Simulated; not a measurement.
ScAl₃: single-point calculation

System: ScAl₃ (Pm-3m, 4 atoms in the cell).
Method: DFT, PBE, plane waves, PAW, no spin polarisation.

The structure derives from a Materials Project entry. Figures and captions count atoms from 1; the log counts them from 0 in places.

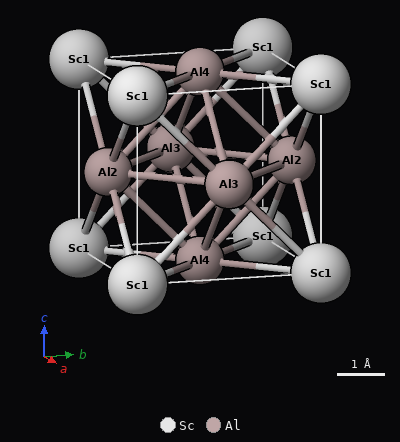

Figure 1. The input geometry (ball-and-stick view of the cell of the calculation, seen slightly off an axis; atoms are numbered from 1 in the order of the input). Near neighbours in the crystal (not all of them lie inside the picture): Sc has 12 Al at 2.91 Å; Al has 8 Al at 2.91 Å and 4 Sc at 2.91 Å.

**The input**
```yaml
crystal:
  lattice:
    - [4.112083611, 0.0, 0.0]
    - [0.0, 4.112083611, 0.0]
    - [0.0, 0.0, 4.112083611]
  atoms:
    - { symbol: Sc, position: [0.0, 0.0, 0.0] }
    - { symbol: Al, position: [0.5, 0.0, 0.5] }
    - { symbol: Al, position: [0.0, 0.5, 0.5] }
    - { symbol: Al, position: [0.5, 0.5, 0.0] }
basis:
  ecutwfc: 420
kpoints:
  mp_grid: { grid: [4, 4, 4] }
  band_path:
    path:
      - [[0.0, 0.0, 0.0], [0.0, 0.5, 0.0], [0.5, 0.5, 0.0], [0.0, 0.0, 0.0], [0.5, 0.5, 0.5], [0.0, 0.5, 0.0]]
      - [[0.5, 0.5, 0.5], [0.5, 0.5, 0.0]]
    npoints: 14
hamiltonian:
  xc: pbe
scf:
  occupations: { method: fermi_dirac, width: 0.15 }
  n_extra_bands: 10
output:
  forces: true
  stress: true
  eigenvalues: true
  populations: true
  dos: { projected: true, de: 0.02, nscf_kmesh: { grid: [6, 6, 6] } }
  bader: true
  write_density: true
  write_potential: true
  elf: true
  volumetric_format: npy
```

Launch command:
```bash
dft run input.yaml --threads 1 --pin off --max-ram 2560MiB --backend cpu --events-out ev --progress --plain --runs-dir out
```

**What the program printed**
```
scf.n_extra_bands = 10 over 10 filled bands (N_el = 20.0): the run solves 20 bands
Engine: dft, x86_64-unknown-linux-gnu
Pseudopotentials: kind: paw
Pseudopotential: Sc, paw, valence charge 11, recommended cutoff 420 eV (normal), Sc.paw
Pseudopotential: Al, paw, valence charge 3, recommended cutoff 420 eV (normal), Al.paw
Functional definition: PBE
  parameter kappa = 0.804
  parameter beta = 0.06672455060314922
  exchange = pbe_x(kappa = kappa, mu = beta*pi^2/3)
  correlation = pbe_c(beta = beta)
Crystal: 4 atoms, lattice volume = 69.532 Å³
Basis set: ecut = 420 eV, 1357 PW (Γ), exchange–correlation on 60×60×60 points (8 copies of the dense FFT grid, shifted against one another)
Bands: 20, of which v1, the nominal top of the filled ones, is band 10 counted from 1 (9 counted from 0)
Symmetry: 48 space group operations
Space group: Pm-3m (ITA 221), of the structure as read, at distance tolerance 4.1e-5 Å
k-points: 10 of 64
Non-local potential: Sc, projectors of the file, l = 0: 3, l = 1: 2, l = 2: 3, l = 3: 1
Non-local potential: Al, projectors of the file, l = 0: 2, l = 1: 2, l = 2: 1
PAW form: soft (Blöchl's): semilocal exchange-correlation on the pseudo side does not see the compensation charge
PAW one-centre angular grid: Sc, 590 points (default); XC on 64 Gauss nodes
PAW one-centre angular grid: Al, 110 points (default); XC on 64 Gauss nodes
Initial density: superposition of atomic densities (neutral atoms: chi_scale 0, normalization atom), corrected by the library's trained network
Initial wavefunctions: pseudopotential atomic-orbital guess
Functional: x = pbe(κ = 0.804, μ = 0.2195149727645171), c = pbe(β = 0.06672455060314922)
SCF iter   1: F=—  HF=-3750.115882 eV  |F-HF|=—  |Δ(HF+E_count)|=         —  Δρ=2.50e-3  dr2=1.12e-2  ethr=1.77e-3  ⟨swp⟩=5.6  Hψ=1065  notcnv=0  defer=1
preconditioner: auto → Kerker (q_TF=auto, 2.217 Å⁻¹)  [metal: Δε(μ)=0.116 eV  Ē_g=7.569 eV  σ=0.150 eV  W_gap=0.19  n_scr=18 (ndim 8)  ℏωp=15.4 eV  f_vac=0.000  D(μ)=2.43/eV (n_scr^D=18)]
SCF iter   2: F=—  HF=-3750.114488 eV  |F-HF|=—  |Δ(HF+E_count)|=   1.39e-3  Δρ=1.45e-3  dr2=3.72e-3  ethr=5.59e-5  ⟨swp⟩=1.1  Hψ=281  notcnv=0
SCF iter   3: F=—  HF=-3750.113778 eV  |F-HF|=—  |Δ(HF+E_count)|=   7.10e-4  Δρ=2.01e-4  dr2=5.96e-5  ethr=1.86e-5  ⟨swp⟩=1.1  Hψ=201  notcnv=0
SCF iter   4: F=—  HF=-3750.113832 eV  |F-HF|=—  |Δ(HF+E_count)|=   5.40e-5  Δρ=5.24e-5  dr2=2.92e-6  ethr=2.98e-7  ⟨swp⟩=2.0  Hψ=233  notcnv=0
SCF iter   5: F=—  HF=-3750.113832 eV  |F-HF|=—  |Δ(HF+E_count)|=   2.76e-7  Δρ=1.09e-5  dr2=1.68e-7  ethr=1.46e-8  ⟨swp⟩=1.0  Hψ=198  notcnv=0
SCF iter   6: F=-3750.113832 eV  HF=-3750.113832 eV  |F-HF|=4.68e-10  |Δ(HF+E_count)|=   2.94e-8  Δρ=1.04e-6  dr2=9.69e-10  ethr=5.00e-10  ⟨swp⟩=7.6  Hψ=884  notcnv=0
SCF 1 converged in 6 iterations: F = -3750.113832 eV  dr2 = 9.69e-10
  greatest PAW one-centre occupation: 0.998 electrons in one spin orbital (limit 2), on the Sc atom at site 0 (counted from 0), in its partial waves of l = 0
```

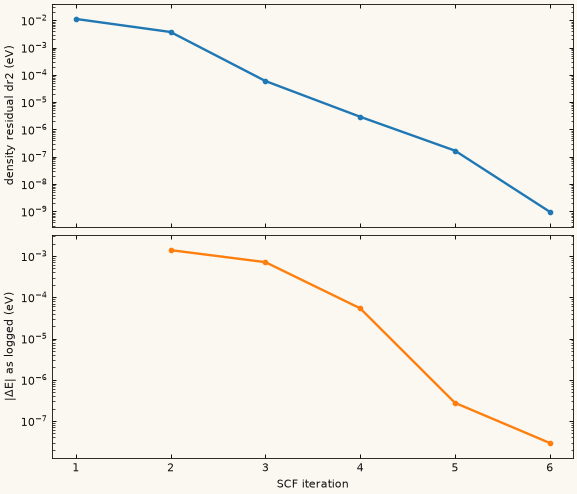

Figure 2. Convergence of the self-consistent field: density residual dr2 and size of the energy change against the SCF iteration. The residual falls at every step.

```
NSCF: frozen V_eff on 86 k-points
NSCF: frozen V_eff on 20 k-points
SCF converged after 6 iterations
Free energy (F): -3750.113832 eV
Harris-Foulkes:  -3750.113832 eV  (|F-HF|=4.68e-10)
Internal energy: -3749.953227 eV  (E = F + TS)
E sigma→0 (E₀):  -3750.033530 eV
Entropy (-TS):   -0.160604 eV (-40.151 meV/atom)
Fermi energy:    9.060118 eV
--- Per-component energies (eV) ---
  E_band       = -128.816794
  E_kinetic    = 332.274958
  E_local      = -1013.268465  (includes V_loc(G=0)·N_el)
  E_nonlocal   = 114.682488
  E_hartree    = 391.701964
  E_xc         = -224.685072
  E_vxc        = -217.625952  (∫ρ·V_xc dr)
  E_paw        = -2358.400387  (= ΣΔE_a)
  E_vpaw       = -128.284668  (= ΣTr[D̂ρ^β])
  E_aug_tail   = 0.000003  (compensation charges beyond the density's cutoff)
  E_ewald      = -992.258716
  E_smearing   = -0.160604  (= −TS)
  E_closure    = 0.000000  (closes the sum)
  Σ components = -3750.113832   (vs F -3750.113832, Δ=0.00e0)
--- Forces (eV/Å), atoms counted from 1 ---
  atom   1  Sc    -0.00000000     0.00000000    -0.00000000
  atom   2  Al     0.00000000    -0.00000000     0.00000000
  atom   3  Al     0.00000000     0.00000000     0.00000000
  atom   4  Al     0.00000000    -0.00000000    -0.00000000
  max |Σ_I F_I| component: 9.29e-31 eV/Å
--- Stress (GPa, compression-positive) ---
        0.000319       0.000000       0.000000
        0.000000       0.000319       0.000000
        0.000000       0.000000       0.000319
  P = ⅓ Tr σ = 0.0003 GPa (0.003 kbar)
--- Band table (eV; the first three rows and the last of 10) ---
  k-point 0: bands = ["-39.9831", "-18.6792", "-18.6792", "-18.6792", "-0.8726", "6.4502", "6.4502", "7.2529", "7.2529", "7.2529", "10.3225", "10.3433", "10.3433", "10.3433", "13.6924", "13.6924", "14.2513", "14.2513", "14.2513", "17.2536"]
  k-point 1: bands = ["-39.9826", "-18.6940", "-18.6780", "-18.6780", "-0.3131", "3.9617", "6.8851", "7.3176", "7.3176", "8.7406", "10.1143", "10.1143", "10.4968", "11.3833", "11.7852", "13.9397", "13.9397", "14.6665", "15.2189", "15.5092"]
  k-point 2: bands = ["-39.9820", "-18.7088", "-18.6769", "-18.6769", "0.9698", "1.7922", "7.3702", "7.3702", "7.6133", "9.8173", "10.0261", "10.0261", "10.4106", "10.6681", "11.1851", "13.0137", "13.0137", "14.1219", "15.8070", "16.2767"]
  k-point 9: bands = ["-39.9799", "-18.7008", "-18.7008", "-18.7008", "4.2879", "4.2879", "4.2879", "4.6651", "6.1116", "6.1116", "6.1116", "9.9630", "11.6196", "11.6196", "12.9995", "12.9995", "12.9995", "19.7596", "19.7596", "19.7596"]
--- Löwdin populations: 4 sites ---
  site symbol       q [e]
     0     Sc     10.5614
     1     Al      3.1071
     2     Al      3.1071
     3     Al      3.1071
  spilling = 0.005857 (of n_electrons = 20.000000)
--- Bader charges: 4 sites ---
  site symbol  charge [e]  shift [e]
     0     Sc      1.1640     0.0000
     1     Al     -0.3880     0.0000
     2     Al     -0.3880     0.0000
     3     Al     -0.3880     0.0000
  estimated error of the sums over rays = 2.6e-4 e
```

**File bader_charges.tsv**
```
# site	symbol	x_ang	y_ang	z_ang	partial_charge_e	electrons	volume_ang3	relative_density_drop	shared_charge_e	partial_wave_shift_e
# quadrature_error_electrons = 2.6e-4
0	Sc	0.0000	0.0000	0.0000	1.16398	19.83602	12.16	-	1.16398	0.00000
1	Al	2.0560	0.0000	2.0560	-0.38798	13.38798	19.13	-	-0.38798	0.00000
2	Al	0.0000	2.0560	2.0560	-0.38800	13.38800	19.13	-	-0.38800	0.00000
3	Al	2.0560	2.0560	0.0000	-0.38800	13.38800	19.13	-	-0.38800	0.00000
```

**Summary**

| quantity | value |
| --- | --- |
| outcome | converged |
| space group (tolerance 0.01 Å) | Pm-3m (221) |
| electrons treated | 20 |
| free energy | −3750.1138 eV |
| Fermi energy | 9.060 eV |
| gap on the k-point mesh | none (metallic) |
| pressure | 0.00 GPa |
| largest force (length of the vector) | under 0.001 eV/Å |
| hardware | 1 thread of AMD EPYC (Zen 3), 192 GiB of memory available, shared host |
| wall time | 23 s |
| peak memory | 0.38 GiB |

**Notes**

These settings are looser than, or depart from, a standard set-up, so the numbers are not reference values for this system. Results for this metal are sensitive to the k-point mesh.
